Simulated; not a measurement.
# FeNiP: a trial structure relaxed, part 2 of 4

Aim: relax FeNiP from this start, structure listed in a database for this formula (P-62m, No. 189), and see where it ends.

DFT PBEsol, scalar-relativistic, plane waves, PAW. Earlier steps stand in the parts before.

## 3. Coarse relaxation

File input.yaml:

```yaml
crystal:
  lattice:
    - [5.7663861022, 0.0, 0.0]
    - [-2.8831930511, 4.9938368525, 0.0]
    - [0.0, 0.0, 3.418063]
  atoms:
    - { symbol: Fe, position: [0.401368, 0.401368, 0.5], spin: 1.48 }
    - { symbol: Fe, position: [0.598632, 0.0, 0.5], spin: 1.48 }
    - { symbol: Fe, position: [0.0, 0.598632, 0.5], spin: 1.48 }
    - { symbol: Ni, position: [0.742936, 0.742936, 0.0] }
    - { symbol: Ni, position: [0.257064, 0.0, 0.0] }
    - { symbol: Ni, position: [0.0, 0.257064, 0.0] }
    - { symbol: P, position: [0.66666667, 0.33333333, 0.0] }
    - { symbol: P, position: [0.33333333, 0.66666667, 0.0] }
    - { symbol: P, position: [0.0, 0.0, 0.5] }
basis:
  ecutwfc: 420
kpoints:
  mp_grid: { grid: [3, 3, 6] }
hamiltonian:
  xc: pbesol
scf:
  occupations: { method: gaussian, width: 0.1 }
  lower_state_search: "off"
output:
  forces: true
  stress: true
  eigenvalues: true
  populations: true
magnetization:
  spin_polarized: true
relax:
  adjacent_minimum: "off"
  f_tol: 0.04
  max_steps: 70
  cell: { stress_tol: 0.4 }
```

Started as:

```console
$ dft run input.yaml --threads 1 --pin off --max-ram 2560MiB --backend cpu --events-out ev --progress --plain --runs-dir out
```

What it wrote:

```text
Warning: RAYON_NUM_THREADS=1 ignored (pool sized by the plan → 1); use --threads N
Engine: dft, x86_64-unknown-linux-gnu
Pseudopotentials: kind: paw
Pseudopotential: Fe, paw, valence charge 16, recommended cutoff 420 eV (normal), Fe.paw
Pseudopotential: Ni, paw, valence charge 18, recommended cutoff 420 eV (normal), Ni.paw
Pseudopotential: P, paw, valence charge 5, recommended cutoff 420 eV (normal), P.paw
Functional definition: PBEsol
  exchange = pbesol_x
  correlation = pbesol_c
Crystal: 9 atoms, lattice volume = 98.428 Å³
Basis set: ecut = 420 eV, 1943 PW (Γ), exchange–correlation on 80×80×48 points (8 copies of the dense FFT grid, shifted against one another)
Bands: 73, of which v1, the nominal top of the filled ones, is band 59 counted from 1 (58 counted from 0)
Symmetry: 12 space group operations
Space group: P-62m (ITA 189), of the structure as read, at distance tolerance 4.6e-5 Å
Magnetic group: BNS 189.221 (UNI 1451), of the structure as read, at distance tolerance 4.6e-5 Å
k-points: 12 of 54 (time reversal used)
Non-local potential: Fe, projectors of the file, l = 0: 3, l = 1: 2, l = 2: 3, l = 3: 1
Non-local potential: Ni, projectors of the file, l = 0: 3, l = 1: 2, l = 2: 3, l = 3: 1
Non-local potential: P, projectors of the file, l = 0: 2, l = 1: 2, l = 2: 2
PAW form: soft (Blöchl's): semilocal exchange-correlation on the pseudo side does not see the compensation charge
PAW frozen core: Fe, regenerated for the run's functional, and the local potential with it (the file was generated under x = pbe(κ = 0.804, μ = 0.2195149727645171), c = pbe(β = 0.06672455060314922))
PAW frozen core: Ni, regenerated for the run's functional, and the local potential with it (the file was generated under x = pbe(κ = 0.804, μ = 0.2195149727645171), c = pbe(β = 0.06672455060314922))
PAW frozen core: P, regenerated for the run's functional, and the local potential with it (the file was generated under x = pbe(κ = 0.804, μ = 0.2195149727645171), c = pbe(β = 0.06672455060314922))
PAW one-centre angular grid: Fe, 590 points (default); XC on 64 Gauss nodes
PAW one-centre angular grid: Ni, 590 points (default); XC on 64 Gauss nodes
PAW one-centre angular grid: P, 110 points (default); XC on 64 Gauss nodes
Initial density: superposition of atomic densities (chi_scale 0.1, normalization cell)
Starting moments: Σ|m| = 4.44 μB on 3 of 9 sites
Initial wavefunctions: pseudopotential atomic-orbital guess
Functional: x = pbesol(κ = 0.804, μ = 0.12345679012345678), c = pbesol(β = 0.046)
SCF iter   1: F=—  HF=-32987.185377 eV  |F-HF|=—  |Δ(HF+E_count)|=         —  Δρ=3.98e-2 (↑3.44e-2 ↓3.98e-2)  dr2=4.07e0  dr2_m=1.72e-1  M=3.791 μB ∫|m|=4.513 μB  β_m=1.00  ethr=3.10e-3  ⟨swp⟩=5.3  Hψ=6098  notcnv=0  defer=7
preconditioner: auto → Kerker (q_TF=auto, 2.808 Å⁻¹)  [metal: Δε(μ)=0.016 eV  Ē_g=7.538 eV  σ=0.100 eV  W_gap=0.09  n_scr=32 (ndim 8)  ℏωp=31.1 eV  f_vac=0.000  D(μ)=6.88/eV (n_scr^D=68)]
spin=Collinear: Kerker preconditioning applied to the charge; magnetization (m = ρ↑ − ρ↓) channel mixes plain (no charge-response kernel on spin).
SCF iter   2: F=—  HF=-32986.978420 eV  |F-HF|=—  |Δ(HF+E_count)|=   2.07e-1  Δρ=2.17e-2 (↑2.16e-2 ↓2.17e-2)  dr2=1.35e0  dr2_m=9.18e-3  M=3.566 μB ∫|m|=4.514 μB  β_m=0.30  ethr=3.10e-3  ⟨swp⟩=2.4  Hψ=2432  notcnv=0  defer=158
SCF iter   3: F=—  HF=-32986.906079 eV  |F-HF|=—  |Δ(HF+E_count)|=   7.23e-2  Δρ=2.63e-2 (↑2.34e-2 ↓2.63e-2)  dr2=2.20e0  dr2_m=1.23e-2  M=3.819 μB ∫|m|=4.694 μB  β_m=1.00  ethr=1.16e-3  ⟨swp⟩=2.7  Hψ=2346  notcnv=0  defer=158
SCF iter   4: F=—  HF=-32986.677622 eV  |F-HF|=—  |Δ(HF+E_count)|=   2.28e-1  Δρ=6.03e-3 (↑5.69e-3 ↓6.03e-3)  dr2=1.48e-1  dr2_m=1.06e-3  M=3.754 μB ∫|m|=4.693 μB  β_m=0.30  ethr=1.16e-3  ⟨swp⟩=2.0  Hψ=2185  notcnv=0  defer=162
SCF iter   5: F=—  HF=-32986.649348 eV  |F-HF|=—  |Δ(HF+E_count)|=   2.83e-2  Δρ=5.15e-3 (↑5.15e-3 ↓4.06e-3)  dr2=4.17e-2  dr2_m=1.34e-3  M=3.736 μB ∫|m|=4.689 μB  β_m=0.30  ethr=1.26e-4  ⟨swp⟩=2.0  Hψ=2593  notcnv=0  defer=162
SCF iter   6: F=—  HF=-32986.664470 eV  |F-HF|=—  |Δ(HF+E_count)|=   1.51e-2  Δρ=1.31e-3 (↑1.31e-3 ↓1.08e-3)  dr2=1.59e-3  dr2_m=8.53e-4  M=3.743 μB ∫|m|=4.698 μB  β_m=1.00  ethr=3.56e-5  ⟨swp⟩=2.0  Hψ=2363  notcnv=0  defer=162
SCF iter   7: F=—  HF=-32986.669633 eV  |F-HF|=—  |Δ(HF+E_count)|=   5.16e-3  Δρ=1.07e-3 (↑1.07e-3 ↓9.63e-4)  dr2=3.33e-3  dr2_m=8.23e-5  M=3.732 μB ∫|m|=4.696 μB  β_m=0.30  ethr=1.36e-6  ⟨swp⟩=2.0  Hψ=2319  notcnv=0  defer=162
SCF iter   8: F=—  HF=-32986.673113 eV  |F-HF|=—  |Δ(HF+E_count)|=   3.48e-3  Δρ=1.57e-3 (↑1.19e-3 ↓1.57e-3)  dr2=5.87e-3  dr2_m=9.89e-5  M=3.745 μB ∫|m|=4.706 μB  β_m=1.00  ethr=1.36e-6  ⟨swp⟩=2.0  Hψ=2438  notcnv=0  defer=162
SCF iter   9: F=—  HF=-32986.674729 eV  |F-HF|=—  |Δ(HF+E_count)|=   1.62e-3  Δρ=8.34e-4 (↑6.36e-4 ↓8.34e-4)  dr2=1.77e-3  dr2_m=2.39e-5  M=3.744 μB ∫|m|=4.709 μB  β_m=1.00  ethr=1.36e-6  ⟨swp⟩=1.3  Hψ=1625  notcnv=0  defer=162
SCF iter  10: F=—  HF=-32986.675936 eV  |F-HF|=—  |Δ(HF+E_count)|=   1.21e-3  Δρ=6.65e-4 (↑5.26e-4 ↓6.65e-4)  dr2=1.25e-3  dr2_m=9.92e-6  M=3.743 μB ∫|m|=4.711 μB  β_m=0.30  ethr=1.36e-6  ⟨swp⟩=1.0  Hψ=1590  notcnv=0  defer=162
Mixer restart at iter 10: flushing history
spin-set hold released at iteration 10 (site moments contracting): the magnetisation degrees of freedom join the quasi-Newton model from the next iteration; the mixer history was flushed
SCF iter  11: F=—  HF=-32986.676649 eV  |F-HF|=—  |Δ(HF+E_count)|=   7.13e-4  Δρ=4.50e-4 (↑4.50e-4 ↓4.27e-4)  dr2=4.47e-4  dr2_m=3.24e-5  M=3.736 μB ∫|m|=4.708 μB  β_m=0.37  ethr=1.07e-6  ⟨swp⟩=2.0  Hψ=1925  notcnv=0  defer=162
SCF iter  12: F=—  HF=-32986.677151 eV  |F-HF|=—  |Δ(HF+E_count)|=   5.02e-4  Δρ=1.03e-3 (↑7.82e-4 ↓1.03e-3)  dr2=2.88e-3  dr2_m=2.85e-5  M=3.745 μB ∫|m|=4.715 μB  β_m=0.10  ethr=3.82e-7  ⟨swp⟩=2.8  Hψ=2870  notcnv=0  defer=162  recentre
SCF iter  13: F=—  HF=-32986.676985 eV  |F-HF|=—  |Δ(HF+E_count)|=   1.65e-4  Δρ=2.39e-4 (↑1.36e-4 ↓2.39e-4)  dr2=1.69e-5  dr2_m=2.39e-5  M=3.738 μB ∫|m|=4.711 μB  β_m=0.36  ethr=3.82e-7  ⟨swp⟩=2.0  Hψ=2250  notcnv=0  defer=162
SCF iter  14: F=—  HF=-32986.677378 eV  |F-HF|=—  |Δ(HF+E_count)|=   3.93e-4  Δρ=1.02e-4 (↑1.02e-4 ↓8.79e-5)  dr2=1.09e-5  dr2_m=4.43e-6  M=3.735 μB ∫|m|=4.712 μB  β_m=0.56  ethr=1.44e-8  ⟨swp⟩=2.0  Hψ=3071  notcnv=0  defer=162
SCF iter  15: F=—  HF=-32986.677393 eV  |F-HF|=—  |Δ(HF+E_count)|=   1.47e-5  Δρ=4.96e-5 (↑2.96e-5 ↓4.96e-5)  dr2=4.26e-7  dr2_m=1.34e-6  M=3.734 μB ∫|m|=4.712 μB  β_m=0.78  ethr=9.32e-9  ⟨swp⟩=2.2  Hψ=2417  notcnv=0  defer=162
SCF iter  16: F=—  HF=-32986.677394 eV  |F-HF|=—  |Δ(HF+E_count)|=   8.19e-7  Δρ=4.90e-5 (↑4.90e-5 ↓1.17e-5)  dr2=1.43e-6  dr2_m=6.79e-7  M=3.733 μB ∫|m|=4.711 μB  β_m=0.78  ethr=3.64e-10  ⟨swp⟩=2.0  Hψ=2990  notcnv=0  defer=162
SCF iter  17: F=—  HF=-32986.677394 eV  |F-HF|=—  |Δ(HF+E_count)|=   4.26e-7  Δρ=4.05e-5 (↑4.05e-5 ↓3.42e-5)  dr2=3.46e-6  dr2_m=1.80e-7  M=3.732 μB ∫|m|=4.710 μB  β_m=0.81  ethr=3.64e-10  ⟨swp⟩=2.4  Hψ=3034  notcnv=0  defer=162
SCF iter  18: F=—  HF=-32986.677394 eV  |F-HF|=—  |Δ(HF+E_count)|=   4.62e-8  Δρ=3.55e-5 (↑2.49e-5 ↓3.55e-5)  dr2=3.14e-6  dr2_m=5.62e-8  M=3.730 μB ∫|m|=4.708 μB  β_m=0.91  ethr=3.64e-10  ⟨swp⟩=2.0  Hψ=2974  notcnv=0  defer=162
SCF iter  19: F=—  HF=-32986.677394 eV  |F-HF|=—  |Δ(HF+E_count)|=   7.61e-8  Δρ=3.41e-5 (↑2.87e-5 ↓3.41e-5)  dr2=3.31e-6  dr2_m=3.19e-8  M=3.730 μB ∫|m|=4.708 μB  β_m=0.79  ethr=3.64e-10  ⟨swp⟩=1.0  Hψ=1590  notcnv=0  defer=162
SCF iter  20: F=-32986.677394 eV  HF=-32986.677394 eV  |F-HF|=6.38e-8  |Δ(HF+E_count)|=   1.89e-7  Δρ=5.34e-6 (↑3.53e-6 ↓5.34e-6)  dr2=6.55e-8  dr2_m=1.51e-9  M=3.730 μB ∫|m|=4.708 μB  ethr=8.55e-11  ⟨swp⟩=8.7  Hψ=8144  notcnv=0
SCF 1 converged in 20 iterations: F = -32986.677394 eV  dr2 = 6.55e-8
relax step   1: F+E_penalty+E_count = -32986.67739389 eV  Δ(F+E_penalty+E_count) = +0.000e0 eV  max|allowed force component| = 8.343e-2 eV/Å  Δτ_max = 0.0000 Å  P = -8.025 GPa  Ω = 98.428 Å³  (20 SCF iters, dr2 threshold 1.00e-7 eV, accepted)
[... 18 lines left out ...]
relax step   2: F+E_penalty+E_count = -32986.75272612 eV  Δ(F+E_penalty+E_count) = -7.533e-2 eV  max|allowed force component| = 5.607e-2 eV/Å  Δτ_max = 0.0021 Å  P = -4.076 GPa  Ω = 96.485 Å³  energy of the carried Pulay correction = +8.795e-4 eV  (9 SCF iters, dr2 threshold 9.00e-7 eV, accepted)
[... 15 lines left out ...]
relax step   3: F+E_penalty+E_count = -32986.77569836 eV  Δ(F+E_penalty+E_count) = -2.297e-2 eV  max|allowed force component| = 2.641e-2 eV/Å  Δτ_max = 0.0022 Å  P = +0.534 GPa  Ω = 94.564 Å³  energy of the carried Pulay correction = +1.767e-3 eV  (9 SCF iters, dr2 threshold 9.00e-7 eV, accepted)
[... 13 lines left out ...]
relax step   4: F+E_penalty+E_count = -32986.77605113 eV  Δ(F+E_penalty+E_count) = -3.528e-4 eV  max|allowed force component| = 3.687e-3 eV/Å  Δτ_max = 0.0013 Å  P = -0.009 GPa  Ω = 94.768 Å³  energy of the carried Pulay correction = +1.672e-3 eV  (7 SCF iters, dr2 threshold 9.00e-7 eV, accepted)
[... 11 lines left out ...]
relax step   5: F+E_penalty+E_count = -32986.77458717 eV  Δ(F+E_penalty+E_count) = +1.464e-3 eV  max|allowed force component| = 3.835e-3 eV/Å  Δτ_max = 0.0000 Å  P = -0.016 GPa  Ω = 94.768 Å³  stress off target by 1.10e-1 GPa  SCF on the basis re-selected at this cell (its energy is not comparable with the rows above)  (6 SCF iters)
basis re-selected at this cell: Δ(F+E_penalty+E_count) = +1.464e-3 eV, ΔP = -0.007 GPa vs the last step (what re-selecting the basis moved, of the pressure what is left beyond the Pulay correction that the steps carried, after the strain that the cell walked since its last selection, with what the two solves' SCF thresholds leave and, on support functions, any second-order correction that the steps lacked; it is no measure of the basis error at this ecutwfc). This SCF's stress stands 1.10e-1 GPa from its target on what of the cell is left free (relax.cell.stress_tol is 4.00e-1 GPa) and its largest allowed force component is 3.83e-3 eV/Å (relax.f_tol is 4.00e-2 eV/Å): within both
SCF converged after 6 iterations
Magnetization: 3.4032 μB (60.2016 up, 56.7984 down)
Absolute magnetization: 4.2802 μB (∫|ρ↑−ρ↓|, with the PAW one-centre terms)
Spin contamination: 0.1594 ħ² per cell (⟨S²⟩ above its minimum at these occupations)
Per-site moments (μB) at R_I (Å): [(1.2280402007825064, 0.9435139090331687), (1.2280402007825062, 0.9435139090331689), (1.2280402007825064, 0.9435139090331687), (-0.06479760815634322, 0.8878082065956027), (-0.06479760815634357, 0.8878082065956024), (-0.0647976081563435, 0.8878082065956021), (-0.02509001530461769, 0.8878082065956024), (-0.025090015304617554, 0.8878082065956021), (-0.038061500360819095, 0.9203008730796786)]
Free energy (F): -32986.774587 eV
Harris-Foulkes:  -32986.774587 eV  (|F-HF|=3.42e-9)
Internal energy: -32986.749662 eV  (E = F + TS)
E sigma→0 (E₀):  -32986.762124 eV
Entropy (-TS):   -0.024926 eV (-2.770 meV/atom)
Fermi energy:    18.732964 eV
--- Per-component energies (eV) ---
  E_band       = -1333.859839
  E_kinetic    = 2153.635841
  E_local      = -18546.525041  (includes V_loc(G=0)·N_el)
  E_nonlocal   = 2668.918872
  E_hartree    = 7932.731785
  E_xc         = -803.685676
  E_vxc        = -985.433208  (∫ρ·V_xc dr)
  E_paw        = -10454.310533  (= ΣΔE_a)
  E_vpaw       = -2489.922754  (= ΣTr[D̂ρ^β])
  E_aug_tail   = 0.004261  (compensation charges beyond the density's cutoff)
  E_ewald      = -15938.786931
  E_core_change = 1.267760  (= ΣΔE_core)
  E_smearing   = -0.024926  (= −TS)
  E_closure    = -0.000000  (closes the sum)
  Σ components = -32986.774587   (vs F -32986.774587, Δ=0.00e0)
--- Forces (eV/Å), atoms counted from 1 ---
  atom   1  Fe     0.00007394     0.00012806     0.00000000
  atom   2  Fe    -0.00014787    -0.00000000     0.00000000
  atom   3  Fe     0.00007394    -0.00012806    -0.00000000
  atom   4  Ni     0.00191734     0.00332094     0.00000000
  atom   5  Ni    -0.00383469    -0.00000000    -0.00000000
  atom   6  Ni     0.00191734    -0.00332094    -0.00000000
  atom   7  P      0.00000000     0.00000000    -0.00000000
  atom   8  P      0.00000000     0.00000000    -0.00000000
  atom   9  P     -0.00000000    -0.00000000     0.00000000
  max |Σ_I F_I| component: 6.86e-18 eV/Å
--- Stress (GPa, compression-positive) ---
       -0.078538       0.000000       0.000000
       -0.000000      -0.078538      -0.000000
        0.000000      -0.000000       0.109576
  P = ⅓ Tr σ = -0.0158 GPa (-0.158 kbar)
--- Band table (eV; the first three rows and the last of 24) ---
  k-point 0 ↑: bands = ["-84.8388", "-84.8321", "-84.8321", "-68.5087", "-68.5052", "-68.5052", "-45.4933", "-45.4490", "-45.4490", "-45.4151", "-45.4151", "-45.4073", "-45.3429", "-45.3349", "-45.3349", "-34.9227", "-34.8886", "-34.8886", "-34.7234", "-34.7189", "-34.7189", "-34.5811", "-34.5811", "-34.5722", "3.9565", "6.4104", "7.0299", "11.3210", "11.3210", "11.6600", "11.6600", "12.9848", "13.7895", "13.8816", "13.8816", "13.9151", "15.0383", "15.0383", "15.3279", "15.3424", "15.3424", "15.6455", "15.6455", "15.7220", "15.7220", "15.9141", "16.7663", "16.7831", "16.7831", "16.8629", "16.8629", "17.1049", "17.3801", "17.3801", "17.4393", "17.6900", "17.8233", "17.8233", "18.0311", "18.0531", "18.1812", "18.1812", "21.6557", "21.9780", "21.9780", "22.6398", "22.9113", "24.1784", "24.4897", "25.2917", "25.2917", "25.8501", "26.8909"]
[... 3 lines left out ...]
--- Relaxed structure (4 steps of the walk, 4 accepted, 1 SCFs on fresh bases) ---
  F+E_penalty+E_count = -32986.77458717 eV   max|allowed force component| = 3.835e-3 eV/Å   (the final SCF, on the basis selected at the relaxed cell)
  cell:  # Å, volume = 94.7685 Å³
    - [5.704457846202012, 1.1459029276931043e-18, 2.8701983307142977e-18]
    - [-2.852228923101006, 4.940205409628406, -1.435099165357148e-18]
    - [1.701328794679131e-18, 5.557552968465912e-34, 3.3628261332354774]
  atoms:
    - { symbol: Fe, position: [0.40096824410121423, 0.40096824410121423, 0.5] }
    - { symbol: Fe, position: [0.5990317558987858, 4.824623295141028e-21, 0.5] }
    - { symbol: Fe, position: [-5.566027397355417e-17, 0.5990317558987857, 0.5] }
    - { symbol: Ni, position: [0.7429362830978442, 0.7429362830978442, -4.4186459142426764e-24] }
    - { symbol: Ni, position: [0.25706371690215585, 4.824623295141012e-21, 8.837291828677946e-24] }
    - { symbol: Ni, position: [3.271972541100498e-38, 0.25706371690215585, -4.418645914218602e-24] }
    - { symbol: P, position: [0.6666666666666666, 0.33333333333333326, -9.62964972193618e-35] }
    - { symbol: P, position: [0.33333333333333326, 0.6666666666666665, -2.0340844612704387e-35] }
    - { symbol: P, position: [-3.855057858352777e-21, 4.8246232951409894e-21, 0.5] }
--- Löwdin populations: 9 sites ---
  site symbol       q [e]    m [muB]
     0     Fe     15.7162     1.2635
     1     Fe     15.7162     1.2635
     2     Fe     15.7162     1.2635
     3     Ni     17.5591    -0.0553
     4     Ni     17.5591    -0.0553
     5     Ni     17.5591    -0.0553
     6      P      5.1578    -0.0366
     7      P      5.1578    -0.0366
     8      P      5.1615    -0.0544
  spilling = 0.014507 (of n_electrons = 117.000000)
```

Wall time 32 s (1 thread of AMD EPYC 9R45 (Zen 5), shared host); peak memory 0.53 GiB.

Step by step:

```csv
step,energy from step 1 (eV/cell),largest force component (eV/Å),pressure (GPa),volume (Å³)
1,0.0000,0.0834,-8.02,98.43
2,-0.0753,0.0561,-4.08,96.49
3,-0.0983,0.0264,0.53,94.56
4,-0.0987,0.0037,-0.01,94.77
5,-0.0972,0.0038,-0.02,94.77
```

Step 1 is the start. Step 5 repeats the geometry before it on a plane-wave basis chosen anew for that cell, so its energy need not be comparable with the rows above.

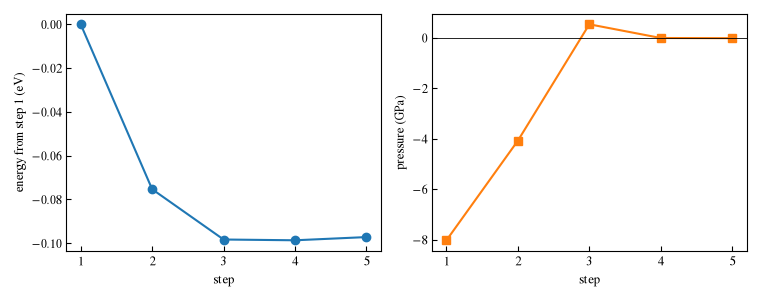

Energy and pressure along the relaxation.

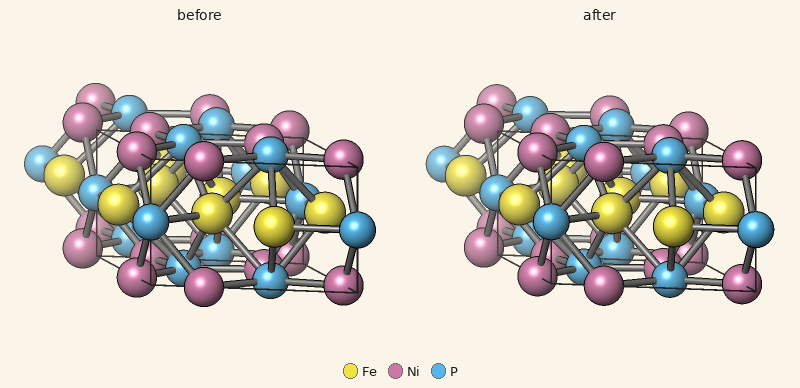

Before and after, at one scale. The change is too small to see at this scale.

|  | before | after | change |
| --- | --- | --- | --- |
| a (Å) | 5.766 | 5.704 | -1.1 % |
| b (Å) | 5.766 | 5.704 | -1.1 % |
| c (Å) | 3.418 | 3.363 | -1.6 % |
| volume (Å³/atom) | 10.94 | 10.53 | -3.7 % |
| shortest distance (Å) | 2.176 | 2.152 | -1.1 % |
| space group (0.01 Å) | P-62m | P-62m | same |

The run keeps the 12 symmetry operations of the start, so it could not have lowered the symmetry.

Per atom:

```csv
atom,moment in the atom's sphere (μB),Löwdin electrons
Fe1,1.23,15.72
Fe2,1.23,15.72
Fe3,1.23,15.72
Ni4,-0.06,17.56
Ni5,-0.06,17.56
Ni6,-0.06,17.56
P7,-0.03,5.16
P8,-0.03,5.16
P9,-0.04,5.16
```

The Löwdin counts miss 1.70 of the 117 electrons, which the atomic orbitals do not span, so they are no charges.

(Part 2 of 4 ends here.)
